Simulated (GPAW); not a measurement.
# Near-edge structure at the Na K edge of Na2S (Fm-3m), part 2 of 3

What does one-electron theory with a core hole give for the Na K edge of Na2S (Fm-3m)?

GPAW 26.7.0; X-ray absorption from dipole matrix elements to empty bands, plane-wave PAW PBE.

So far. Step 2 (The field without a hole): The mesh shows a gap of 2.49 eV, so the hole is first treated in a charged cell, without the excited electron. Step 3 (Spectrum without a core hole, Na atom 2): Main maxima below 24 eV (height): 2.2 eV (0.53), 5.2 eV (1.70), 6.8 eV (1.44), 9.3 eV (1.08), 12.2 eV (1.13), 14.8 eV (1.33) and 18.9 eV (1.30). A K edge sees empty p states on the absorber.

The database entry behind the starting cell differs from later determinations by our own check (about 0.15 % long), so it need not match the best structure at ambient conditions.

## (5) Spectrum with FCH, Na atom 2

The holes are 6.5 Å apart. In GPAW the data set carries the hole's charge, so charge=0 means a charged cell and charge=-1 a neutral one. The excited electron is left out and a uniform background balances the charge. After the field has converged, empty bands are computed with the density fixed and the dipole matrix elements are summed.

File xas.py:

```python
import numpy as np
from ase import Atoms
from ase.parallel import parprint, paropen
from gpaw import GPAW, PW, FermiDirac, Mixer, MixerDif, setup_paths
from gpaw.test import gen
setup_paths.insert(0, '.')
gen('Na', name='fch1s', xcname='PBE', corehole=(1, 0, 1), write_xml=True)
from gpaw.mpi import world
world.barrier()

atoms = Atoms('S4Na8',
    cell=[[0, 0, 6.547],
     [6.547, 0, 0],
     [0, 6.547, 0]],
    scaled_positions=[[0, 0, 0],
     [0, 0.5, 0.5],
     [0.5, 0.5, 0],
     [0.5, 0, 0.5],
     [0.75, 0.75, 0.75],
     [0.75, 0.25, 0.25],
     [0.25, 0.25, 0.75],
     [0.25, 0.75, 0.25],
     [0.25, 0.25, 0.25],
     [0.25, 0.75, 0.75],
     [0.75, 0.75, 0.25],
     [0.75, 0.25, 0.75]],
    pbc=True)
atoms.calc = calc = GPAW(legacy_gpaw=True, mode=PW(500), xc='PBE', setups={4: 'fch1s'},
    kpts={'size': (3, 3, 3), 'gamma': True}, occupations=FermiDirac(0.02),
    charge=0, mixer=Mixer(0.1, 5, 50), maxiter=150,
    convergence={'density': 0.0001}, txt='scf.txt')
energy = atoms.get_potential_energy() + calc.get_reference_energy()
ef = calc.get_fermi_level()
out = dict(energy=energy, fermi=ef, forces=atoms.get_forces().tolist())
parprint(f'all-electron energy {energy:.4f} eV, Fermi level {ef:.4f} eV')
ev = np.array([[calc.get_eigenvalues(k, s) for k in range(len(calc.get_ibz_k_points()))] for s in range(calc.get_number_of_spins())])
out['homo'], out['lumo'], out['counts'] = ev[ev < ef].max(), ev[ev > ef].min(), sorted(set((ev < ef).sum((0, 2)).tolist()))
out['filled'] = (ev[:, 0] < ef).sum(1).tolist()

from ase.units import Ha
from gpaw.xas import dipole_matrix_elements
nb = int(calc.get_number_of_electrons() / 2) + 169
top, nb = nb, nb + 8 + nb // 12
nscf = calc.fixed_density(kpts={'size': (4, 4, 4), 'gamma': True}, nbands=nb,
    convergence={'bands': top, 'eigenstates': 1e-5}, maxiter=60, txt='nscf.txt')
cell = atoms.cell.array
ops = [cell.T @ U.T @ np.linalg.inv(cell.T) for U in nscf.wfs.kd.symmetry.op_scc]
filled = [40]  # bands filled in the ground state, by spin
E = np.arange(-6, 34, 0.1)
fwhm = np.interp(E, [4, 25], [0.9, 3.5])
Y, X, zero, highest = 0, 0, 1e9, 1e9
for spin in range(nscf.get_number_of_spins()):
    wfs = nscf.wfs
    A = dipole_matrix_elements(wfs.setups[4])
    eps = np.zeros((wfs.kd.nibzkpts, nb))
    d = np.zeros((3, A.shape[1], wfs.kd.nibzkpts, nb), complex)
    for kpt in wfs.kpt_u:
        if kpt.s == spin and 4 in kpt.P_ani:
            eps[kpt.k] = kpt.eps_n * Ha
            d[:, :, kpt.k] = (kpt.weight * wfs.nspins / 2) ** 0.5 * np.inner(A, kpt.P_ani[4])
    world.sum(eps)
    world.sum(d)
    T = np.einsum('amkn,bmkn->abkn', d, d.conj()).real
    T = sum(np.einsum('ai,ijkn,bj->abkn', R, T, R) for R in ops) / len(ops)
    empty = np.ones_like(eps, bool) & (np.arange(nb) >= filled[spin])
    zero, highest = min(zero, eps[empty].min()), min(highest, eps[:, top - 1].min())
    lines = [(eps, T, empty)] if spin == 0 else lines + [(eps, T, empty)]
for eps, T, empty in lines:
    f = np.einsum('aakn->akn', T).reshape(3, -1)
    x = eps.ravel() - zero
    w = np.interp(x, E, fwhm) / 2.35482
    g = np.exp(-0.5 * ((E[:, None] - x) / w) ** 2) / (w * (2 * np.pi) ** 0.5)
    Y = Y + (f * empty.ravel()) @ g.T
    X = X + (f * ~empty.ravel()) @ g.T
out.update(E=E.round(2).tolist(), xas=Y.tolist(), xes=X.tolist(), zero=zero, valid=highest - zero, nk=len(eps), nb=nb)
for i in range(0, len(E), 10):
    parprint(f'{E[i]:7.2f}', *(f'{v:10.3e}' for v in Y[:, i]))
import json
with paropen('out.json', 'w') as f:
    json.dump(out, f)
```

Started as:

```bash
$ OMP_NUM_THREADS=1 mpirun -n 4 gpaw python xas.py
```

Numbers of over 12 decimals in the logs are rounded to 6 here.

The log of the run:

```text
Input parameters:
  convergence: {density: 0.0001}
  kpts: {gamma: True,
         size: (3, 3, 3)}
  maxiter: 150
  mixer: {backend: pulay,
          beta: 0.1,
          method: separate,
          nmaxold: 5,
          weight: 50}
  mode: {ecut: 500.0,
         name: pw}
  occupations: {fixmagmom: False,
                name: fermi-dirac,
                width: 0.02}
  setups: {4: fch1s}
  xc: PBE

Initialize ...

[... PAW data sets ...]

Reference energy: -77689.762305  # eV

Spin-paired calculation

[... convergence settings ...]
Symmetries present (total): 6
  [... symmetry matrices ...]

27 k-points: 3 x 3 x 3 Monkhorst-Pack grid
6 k-points in the irreducible part of the Brillouin zone
       k-points in crystal coordinates                weights
   0:     0.00000000    0.00000000    0.00000000          1/27
   1:     0.33333333    0.00000000   -0.33333333          6/27
   2:     0.33333333    0.00000000    0.00000000          6/27
   3:     0.33333333    0.33333333   -0.33333333          6/27
   4:     0.33333333    0.33333333    0.00000000          6/27
   5:     0.33333333    0.33333333    0.33333333          2/27

Wave functions: Plane wave expansion
  Cutoff energy: 500.000 eV
  Number of coefficients (min, max): 7100, 7151
  Pulay-stress correction: 0.000000 eV/Ang^3 (de/decut=0.000000)
  Using FFTW library
  Wavefunction extrapolation:
    Improved wavefunction reuse through dual PAW basis

Occupation numbers: Fermi-Dirac:
  width: 0.0200  # eV

Eigensolver
   Davidson(niter=2)

Densities:
  Coarse grid: 35*35*35 grid
  Fine grid: 70*70*70 grid
  Total Charge: 1.000000

Density mixing:
  Method: separate
  Backend: pulay
  Linear mixing parameter: 0.1
  old densities: 5
  Width of damping distribution: 1.1
  Damping of long wavelength oscillations: 50

[... Hamiltonian set-up ...]
Number of atoms: 12
Number of atomic orbitals: 72
Number of bands in calculation: 52
Number of valence electrons: 80
Bands to converge: occupied

... initialized

Initializing position-dependent things.

Density initialized from atomic densities
Creating initial wave functions:
  52 bands from LCAO basis set

              Na      Na
            Na      Na

         S
              NS      Na
            Na      Na

                 S
       S

Atomic positions and initial magnetic moments

Positions:
   0 S      0.000000    0.000000    0.000000    ( 0.0000,  0.0000,  0.0000)
   1 S      3.273500    3.273500    0.000000    ( 0.0000,  0.0000,  0.0000)
   2 S      3.273500    0.000000    3.273500    ( 0.0000,  0.0000,  0.0000)
   3 S      0.000000    3.273500    3.273500    ( 0.0000,  0.0000,  0.0000)
   4 Na     4.910250    4.910250    4.910250    ( 0.0000,  0.0000,  0.0000)
   5 Na     1.636750    1.636750    4.910250    ( 0.0000,  0.0000,  0.0000)
   6 Na     1.636750    4.910250    1.636750    ( 0.0000,  0.0000,  0.0000)
   7 Na     4.910250    1.636750    1.636750    ( 0.0000,  0.0000,  0.0000)
   8 Na     1.636750    1.636750    1.636750    ( 0.0000,  0.0000,  0.0000)
   9 Na     4.910250    4.910250    1.636750    ( 0.0000,  0.0000,  0.0000)
  10 Na     4.910250    1.636750    4.910250    ( 0.0000,  0.0000,  0.0000)
  11 Na     1.636750    4.910250    4.910250    ( 0.0000,  0.0000,  0.0000)

Unit cell:
           periodic     x           y           z      points  spacing
  1. axis:    yes    0.000000    0.000000    6.547000    35     0.1871
  2. axis:    yes    6.547000    0.000000    0.000000    35     0.1871
  3. axis:    yes    0.000000    6.547000    0.000000    35     0.1871

  Lengths:   6.547000   6.547000   6.547000
  Angles:   90.000000  90.000000  90.000000

Effective grid spacing dv^(1/3) = 0.1871

iter:   1   -51.739600
iter:   2   -51.056584   -1.71  -1.18
iter:   3   -50.099678   -1.37  -1.25
iter:   4   -50.074097   -3.01  -1.52
iter:   5   -50.240607   -2.08  -1.55
iter:   6   -50.104656   -2.55  -1.90
iter:   7   -50.105138   -3.75  -2.41
iter:   8   -50.103294c  -4.33  -2.77
iter:   9   -50.103146c  -4.87  -3.03
iter:  10   -50.103202c  -5.38  -3.29
iter:  11   -50.103277c  -5.63  -3.52
iter:  12   -50.103262c  -6.27  -3.70
iter:  13   -50.103263c  -7.18  -4.54c
iter:  14   -50.103263c  -8.53c -4.67c

Converged after 14 iterations.

Dipole moment: (0.230179, 0.230179, 0.230179) |e|*Ang

Energy contributions relative to reference atoms: (reference = -77689.762305)

Kinetic:        +31.074553
Potential:      -41.337322
External:        +0.000000
XC:             -39.842681
Entropy (-ST):   -0.000000
Local:           +0.002187
SIC:             +0.000000
--------------------------
Free energy:    -50.103263
Extrapolated:   -50.103263

Showing only first 2 kpts
 Kpt  Band  Eigenvalues  Occupancy
  0    38      0.33629    2.00000
  0    39      0.33629    2.00000
  0    40      2.54923    0.00000
  0    41      4.11921    0.00000

  1    38      0.12801    2.00000
  1    39      0.30569    2.00000
  1    40      3.99961    0.00000
[...]
Fermi level: 0.81577

Gap: 2.213 eV
Transition (v -> c):
  (s=0, k=0, n=39, [0.00, 0.00, 0.00]) -> (s=0, k=0, n=40, [0.00, 0.00, 0.00])
No difference between direct/indirect transitions

Forces in eV/Ang:
  0 S    -0.58639   -0.58639   -0.58639
  1 S     0.58638    0.58638   -0.58640
  2 S     0.58638   -0.58640    0.58638
  3 S    -0.58640    0.58638    0.58638
  4 Na    0.00001    0.00001    0.00001
  5 Na    0.00000    0.00000   -0.00000
  6 Na    0.00000   -0.00000    0.00000
  7 Na   -0.00000    0.00000    0.00000
  8 Na    0.00000    0.00000    0.00000
  9 Na    0.00000    0.00000    0.00001
 10 Na    0.00000    0.00001    0.00000
 11 Na    0.00001    0.00000    0.00000
Scalar-relativistic atomic PBE calculation for Na (Sodium, Z=11)
Core hole in 1s state (1s occupation: 1.0)
450 radial gridpoints.
|------------------------------------------------|
|------------------------------------------------|
[... the atom generator's iteration count ...]

Energy contributions:
-------------------------
Kinetic:     +122.289684
XC:           -11.448529
Potential:   -233.179989
-------------------------
Total:       -122.338834

state      eigenvalue         ekin         rmax
-----------------------------------------------
1s^1.0 :   -42.124703    58.961677        0.091
2s^2.0 :    -3.072703     8.096308        0.571
2p^6.0 :    -2.074951     7.714829        0.481
3s^1.0 :    -0.408253     0.846415        2.432
3p^0.0 :    -0.263061     0.602524        2.908
-----------------------------------------------
(units: Bohr and Hartree)

Generating PAW setup
Kinetic energy of the core from tauc = 75.276132
Cutoffs:
rc(s)=2.270
rc(p)=2.300
rc(d)=2.340
rc(vbar)=2.330
rc(comp)=2.230
rc(nct)=2.340

Kinetic energy of the core states: 75.154292
Charge: 1.0
Core electrons: 3.0
Valence electrons: 7.0
Pseudo-core charge: 0.071448
Shape function alpha=2.011
Pseudo-electron charge 1.438215
state    eigenvalue         norm
--------------------------------
3s(1) :    -0.408253     1.034723
*s    :     0.591747
2p(6) :    -2.074951     0.055341
3p(0) :    -0.263061     0.997546
*d    :     0.000000
--------------------------------

Diagonalizing with gridspacing h=0.050

state   all-electron     PAW
-------------------------------
3s:      -0.408253    -0.408321
2p:      -2.074951    -2.075170
*d:                   -0.106538
*f:                   -0.024656
-------------------------------
all-electron energy -77739.8656 eV, Fermi level 0.8158 eV
[...]
31.00  4.981e-06  4.981e-06  4.981e-06
  32.00  5.078e-06  5.078e-06  5.078e-06
  33.00  5.102e-06  5.102e-06  5.102e-06
```

Run time: 2.6 min. Hardware: 4 MPI ranks of Arm Neoverse V2, shared host; peak memory 0.46 GiB.

The Na K spectrum, Na atom 2, full core hole (charged cell) (energy from the lowest empty level; intensity scaled to a mean of 1 over the first 20 eV):

```csv
E (eV),intensity
-2.0,0.00
-0.5,0.00
1.0,0.09
2.5,1.61
4.0,1.54
5.5,1.50
7.0,0.97
8.5,0.85
10.0,0.87
11.5,0.85
13.0,1.13
14.5,1.09
16.0,0.90
17.5,0.86
19.0,0.90
20.5,0.80
22.0,0.64
23.5,0.59
25.0,0.54
26.5,0.40
28.0,0.33
29.5,0.40
31.0,0.47
```

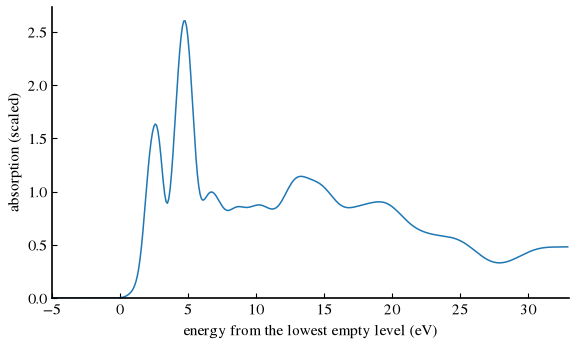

The Na K edge, Na atom 2, full core hole (charged cell): main maxima at 2.6, 4.8 and 13.3 eV.

Main maxima below 24 eV (height): 2.6 eV (1.63), 4.8 eV (2.60), 6.7 eV (1.00), 13.3 eV (1.14) and 19.0 eV (0.90). 

The hole costs E(hole) − E(ground) = 1079.46 eV, and the lowest empty level of the hole cell on the spectrum's mesh lies at 2.55 eV, which puts the zero at 1082.01 eV. One term is added: -12.02 eV, since the hole is spin-paired here and a spin-polarised one costs that much less in the free atom (computed apart). The photon energy is then 1069.99 eV. The tabulated edge of the element is 1070.8 eV. The functional and the charged cell's background leave an error of a few eV in such absolute values.

## (6) Reference energy of the cell

The cell and mesh change for the next run, so it gets a reference energy of its own.

File scf.py:

```python
import numpy as np
from ase import Atoms
from ase.parallel import parprint, paropen
from gpaw import GPAW, PW, FermiDirac, Mixer, MixerDif, setup_paths
from gpaw.test import gen
setup_paths.insert(0, '.')
gen('Na', name='nch1s', xcname='PBE', corehole=(1, 0, 0), write_xml=True)
from gpaw.mpi import world
world.barrier()

atoms = Atoms('SNa2',
    cell=[[0, 3.2735, 3.2735],
     [3.2735, 0, 3.2735],
     [3.2735, 3.2735, 0]],
    scaled_positions=[[0, 0, 0],
     [0.75, 0.75, 0.75],
     [0.25, 0.25, 0.25]],
    pbc=True)
atoms.calc = calc = GPAW(legacy_gpaw=True, mode=PW(500), xc='PBE', setups={1: 'nch1s'},
    kpts={'size': (5, 5, 5), 'gamma': True}, occupations=FermiDirac(0.02),
    charge=0, mixer=Mixer(0.1, 5, 50), maxiter=150,
    convergence={'density': 0.0001}, txt='scf.txt')
energy = atoms.get_potential_energy() + calc.get_reference_energy()
ef = calc.get_fermi_level()
out = dict(energy=energy, fermi=ef, forces=atoms.get_forces().tolist())
parprint(f'all-electron energy {energy:.4f} eV, Fermi level {ef:.4f} eV')
ev = np.array([[calc.get_eigenvalues(k, s) for k in range(len(calc.get_ibz_k_points()))] for s in range(calc.get_number_of_spins())])
out['homo'], out['lumo'], out['counts'] = ev[ev < ef].max(), ev[ev > ef].min(), sorted(set((ev < ef).sum((0, 2)).tolist()))
out['filled'] = (ev[:, 0] < ef).sum(1).tolist()
import json
with paropen('out.json', 'w') as f:
    json.dump(out, f)
```

Started as:

```bash
$ OMP_NUM_THREADS=1 mpirun -n 4 gpaw python scf.py
```

The log of the run:

```text
Input parameters:
  convergence: {density: 0.0001}
  kpts: {gamma: True,
         size: (5, 5, 5)}
  maxiter: 150
  mixer: {backend: pulay,
          beta: 0.1,
          method: separate,
          nmaxold: 5,
          weight: 50}
  mode: {ecut: 500.0,
         name: pw}
  occupations: {fixmagmom: False,
                name: fermi-dirac,
                width: 0.02}
  setups: {1: nch1s}
  xc: PBE

Initialize ...

[...]
3s(1) :    -0.100834     0.998235
*s    :     0.899166
2p(6) :    -1.053663     0.123484
3p(0) :    -0.027321     0.995261
*d    :     0.000000
--------------------------------

Diagonalizing with gridspacing h=0.050

state   all-electron     PAW
-------------------------------
3s:      -0.100834    -0.100842
2p:      -1.053663    -1.053929
*d:                    0.024241
*f:                    0.059215
-------------------------------
all-electron energy -19704.8319 eV, Fermi level 0.6905 eV
[key lines of the parts left out:]
Converged after 11 iterations.
Dipole moment: (0.000000, 0.000000, 0.000000) |e|*Ang
Free energy:     -9.990828
Fermi level: 0.69055
```

It took 3.4 s on 4 MPI ranks; peak memory 0.17 GiB.

Reference energy: -19704.832 eV with the cores included.

## (7) Spectrum with FCH, Na atom 2

A smaller cell brings the holes closer; here they are 4.6 Å apart.

Changed against the first core-hole run: supercell atoms from 12 to 3; the field's mesh follows (3×3×3 to 5×5×5).

xas.py: that of step 5 with these lines changed.

```diff
@@ -10,21 +10,12 @@
 
-atoms = Atoms('S4Na8',
-    cell=[[0, 0, 6.547],
-     [6.547, 0, 0],
-     [0, 6.547, 0]],
+atoms = Atoms('SNa2',
+    cell=[[0, 3.2735, 3.2735],
+     [3.2735, 0, 3.2735],
+     [3.2735, 3.2735, 0]],
     scaled_positions=[[0, 0, 0],
-     [0, 0.5, 0.5],
-     [0.5, 0.5, 0],
-     [0.5, 0, 0.5],
      [0.75, 0.75, 0.75],
-     [0.75, 0.25, 0.25],
-     [0.25, 0.25, 0.75],
-     [0.25, 0.75, 0.25],
-     [0.25, 0.25, 0.25],
-     [0.25, 0.75, 0.75],
-     [0.75, 0.75, 0.25],
-     [0.75, 0.25, 0.75]],
+     [0.25, 0.25, 0.25]],
     pbc=True)
-atoms.calc = calc = GPAW(legacy_gpaw=True, mode=PW(500), xc='PBE', setups={4: 'fch1s'},
-    kpts={'size': (3, 3, 3), 'gamma': True}, occupations=FermiDirac(0.02),
+atoms.calc = calc = GPAW(legacy_gpaw=True, mode=PW(500), xc='PBE', setups={1: 'fch1s'},
+    kpts={'size': (5, 5, 5), 'gamma': True}, occupations=FermiDirac(0.02),
     charge=0, mixer=Mixer(0.1, 5, 50), maxiter=150,
@@ -41,5 +32,5 @@
 from gpaw.xas import dipole_matrix_elements
-nb = int(calc.get_number_of_electrons() / 2) + 169
+nb = int(calc.get_number_of_electrons() / 2) + 45
 top, nb = nb, nb + 8 + nb // 12
-nscf = calc.fixed_density(kpts={'size': (4, 4, 4), 'gamma': True}, nbands=nb,
+nscf = calc.fixed_density(kpts={'size': (6, 6, 6), 'gamma': True}, nbands=nb,
     convergence={'bands': top, 'eigenstates': 1e-5}, maxiter=60, txt='nscf.txt')
@@ -47,3 +38,3 @@
 ops = [cell.T @ U.T @ np.linalg.inv(cell.T) for U in nscf.wfs.kd.symmetry.op_scc]
-filled = [40]  # bands filled in the ground state, by spin
+filled = [10]  # bands filled in the ground state, by spin
 E = np.arange(-6, 34, 0.1)
@@ -53,3 +44,3 @@
     wfs = nscf.wfs
-    A = dipole_matrix_elements(wfs.setups[4])
+    A = dipole_matrix_elements(wfs.setups[1])
     eps = np.zeros((wfs.kd.nibzkpts, nb))
@@ -57,5 +48,5 @@
     for kpt in wfs.kpt_u:
-        if kpt.s == spin and 4 in kpt.P_ani:
+        if kpt.s == spin and 1 in kpt.P_ani:
             eps[kpt.k] = kpt.eps_n * Ha
-            d[:, :, kpt.k] = (kpt.weight * wfs.nspins / 2) ** 0.5 * np.inner(A, kpt.P_ani[4])
+            d[:, :, kpt.k] = (kpt.weight * wfs.nspins / 2) ** 0.5 * np.inner(A, kpt.P_ani[1])
     world.sum(eps)
```

Started as:

```bash
$ OMP_NUM_THREADS=1 mpirun -n 4 gpaw python xas.py
```

The log of the run:

```text
Input parameters:
  convergence: {density: 0.0001}
  kpts: {gamma: True,
         size: (5, 5, 5)}
  maxiter: 150
  mixer: {backend: pulay,
          beta: 0.1,
          method: separate,
          nmaxold: 5,
          weight: 50}
  mode: {ecut: 500.0,
         name: pw}
  occupations: {fixmagmom: False,
                name: fermi-dirac,
                width: 0.02}
  setups: {1: fch1s}
  xc: PBE

Initialize ...

[...]
*d    :     0.000000
--------------------------------

Diagonalizing with gridspacing h=0.050

state   all-electron     PAW
-------------------------------
3s:      -0.408253    -0.408321
2p:      -2.074951    -2.075170
*d:                   -0.106538
*f:                   -0.024656
-------------------------------
all-electron energy -18625.8776 eV, Fermi level 1.5516 eV
[...]
32.00  4.981e-06  4.981e-06  4.981e-06
  33.00  5.048e-06  5.048e-06  5.048e-06
[key lines of the parts left out:]
Converged after 11 iterations.
Dipole moment: (1.007734, 1.007734, 1.007734) |e|*Ang
Free energy:    -20.638017
Fermi level: 1.55155
```

It took 8.1 s on 4 MPI ranks; peak memory 0.2 GiB; 32 s of CPU time.

```csv
E (eV),first run,this run
-2.0,0.00,0.00
-1.0,0.00,0.00
0.0,0.00,0.00
1.0,0.09,0.03
2.0,1.09,0.41
3.0,1.36,0.55
4.0,1.54,1.16
5.0,2.45,2.86
6.0,0.93,1.52
7.0,0.97,1.28
8.0,0.82,0.68
9.0,0.86,1.09
10.0,0.87,1.00
11.0,0.84,0.87
12.0,0.94,1.01
13.0,1.13,0.96
14.0,1.12,1.17
15.0,1.04,1.24
16.0,0.90,0.96
17.0,0.85,0.90
18.0,0.88,0.96
19.0,0.90,0.89
20.0,0.86,0.84
21.0,0.74,0.85
22.0,0.64,0.81
23.0,0.60,0.73
24.0,0.58,0.67
25.0,0.54,0.62
26.0,0.45,0.52
27.0,0.36,0.42
28.0,0.33,0.37
29.0,0.37,0.38
30.0,0.43,0.42
31.0,0.47,0.47
```

The scaled spectrum changes by 28 % r.m.s. The highest intensity below 16 eV goes from 4.8 eV (2.60) to 4.9 eV (2.87).

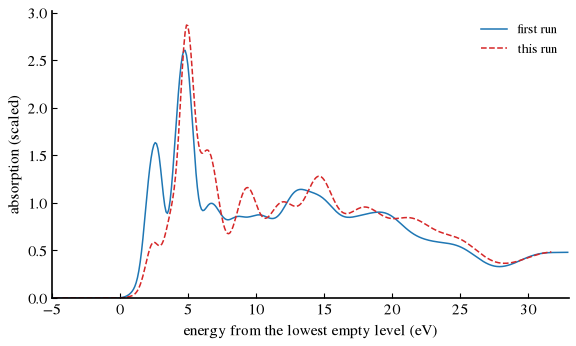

The effect of the change (supercell atoms from 12 to 3).

The photon energy of the zero moves by -0.57 eV.

(Continued in part 3 of 3.)

[Banner, clock and machine lines of the logs are left out without a mark of their own.]

[Logs are printed without paths, hosts, clocks, repeated set-up lines and the standing remarks that a program may print on its own settings, such as how far it seeks lower states.]

[Hosts, paths, dates, database ids (printed as entryN), source tags and the programs' standing remarks are cut or masked in the printed files.]

[Lists of maxima count a maximum above −3 eV only where it reaches 4 % of the highest in the window and stands out from its surroundings by 2 % of it (1.5 % where it reaches 55 %); shoulders and weaker maxima are passed over, and of the rest the first, up to two pre-edge ones and the few strongest are named.]
